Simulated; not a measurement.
The system is B2Ru (Pmmn), space group Pmmn.

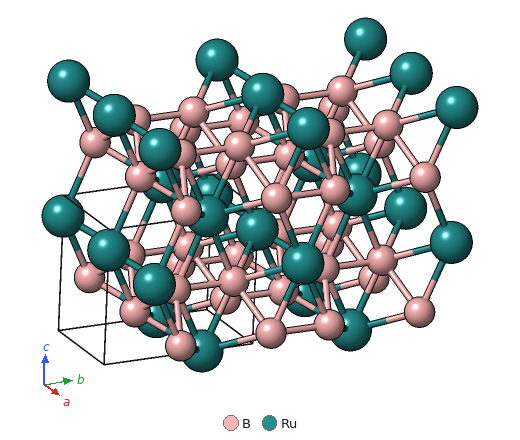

The structure (boron pink, ruthenium teal). 2×2×2 cells are drawn. Some periodic images of atoms are drawn too.

```cif
data_structure
_symmetry_space_group_name_H-M 'P 1'
_symmetry_Int_Tables_number 1
_cell_length_a 2.8506
_cell_length_b 4.6247
_cell_length_c 4.0243
_cell_angle_alpha 90.000
_cell_angle_beta 90.000
_cell_angle_gamma 90.000
_cell_volume 53.05
loop_
_atom_site_label
_atom_site_type_symbol
_atom_site_fract_x
_atom_site_fract_y
_atom_site_fract_z
_atom_site_occupancy
B1 B 0.00000 0.80401 0.36247 1
B2 B 0.00000 0.19599 0.36247 1
B3 B 0.50000 0.30401 0.63753 1
B4 B 0.50000 0.69599 0.63753 1
Ru5 Ru 0.00000 0.00000 0.84850 1
Ru6 Ru 0.50000 0.50000 0.15150 1
```

Method: DFT PBEsol, scalar-relativistic, plane waves, PAW; PAW set soft_1. Run with cutoff 420 eV, 9×6×8 k-mesh, Methfessel-Paxton occupations, smearing width 0.2 eV, 16×8×12 scattering mesh, 3×2×2 q-mesh, PAW set soft 1. The resistivity is not converged: the component that moves most changes by 123 % between the two finest meshes at 300 K.

**Question.** Give the Eliashberg function α²F against phonon energy at this level of theory.

λ = 2∫α²F(ω)/ω dω weights soft modes most: the lower half of the spectrum holds 47 % of the area but 75 % of λ. The coupling constant from the curve is λ = 0.39; modes below 26.5 meV give half. Distinct peaks of the Eliashberg function α²F (α²F) stand at 25.6, 27.3, 33.0, 83.5 and 85.1 meV; the one at 85.1 meV is strongest.

The Eliashberg function α²F has structure finer than the step of the table below, so its rows give means over 5 meV, whole bins alone (the curve runs from 0.407 to 104 meV). Peaks (meV: height): α²F 25.6: 0.251, 27.3: 0.240, 33.0: 0.214, 66.4: 0.105, 83.5: 0.343, 85.1: 0.388, 89.2: 0.167; α²F tr 24.0: 0.294, 25.6: 0.282, 27.3: 0.242, 33.0: 0.228, 66.4: 0.0888, 76.9: 0.0615, 85.1: 0.315.

The Eliashberg function α²F by phonon energy; means over each step:

```
phonon energy (meV)      α²F   α²F tr
                  5   9.8e-4   5.8e-4
                 10   0.0117   0.0129
                 15   0.0480   0.0568
                 20    0.175    0.207
                 25    0.221    0.253
                 30    0.156    0.150
                 35   0.0665   0.0705
                 40        0        0
                 45        0        0
                 50  0.00202  0.00281
                 55   0.0488   0.0408
                 60   0.0457   0.0351
                 65   0.0641   0.0494
                 70   0.0330   0.0300
                 75   0.0533   0.0536
                 80   0.0617   0.0583
                 85    0.285    0.246
                 90    0.115   0.0926
                 95   0.0314   0.0287
                100   0.0118   0.0132
```

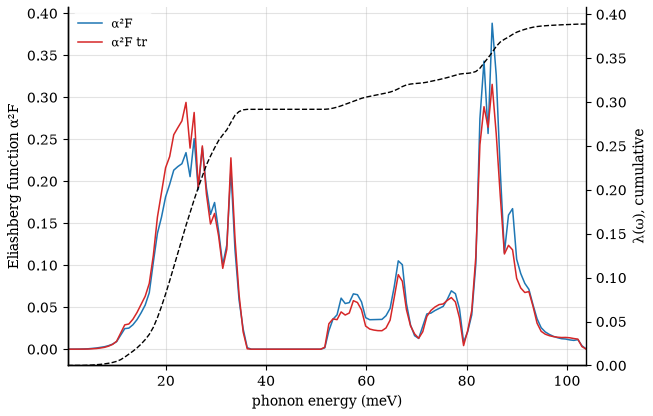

Eliashberg function α²F against phonon energy. The dashed line is the running λ.

Measured cost of this study's runs, whether or not they are used above (PBEsol, B2Ru, 6 atoms, cutoff 420 eV), all on 1 × NVIDIA GB200 (shared by up to 2 runs) with 16 threads of Arm Neoverse V2, shared host:

| run | k-mesh | q-mesh | dense mesh | wall time |
| --- | --- | --- | --- | --- |
| SCF | 6×4×4 | – | – | 1.3 s |
| cell relaxation | 8×6×6 | – | – | 8.7 s |
| cell relaxation | 10×6×8 | – | – | 11 s |
| DFPT phonons and electron-phonon coupling | 9×6×8 | 3×2×2 | 16×8×12 | 78 s |
| DFPT phonons and electron-phonon coupling | 12×9×9 | 4×3×3 | 20×12×12 | 3.5 min |

[Logs are printed without paths, hosts, clocks, repeated set-up lines and the standing remarks that a program may print on its own settings, such as how far it seeks lower states.]

[Hosts, paths, dates, database ids (printed as entryN), source tags and the programs' standing remarks are cut or masked in the printed files.]
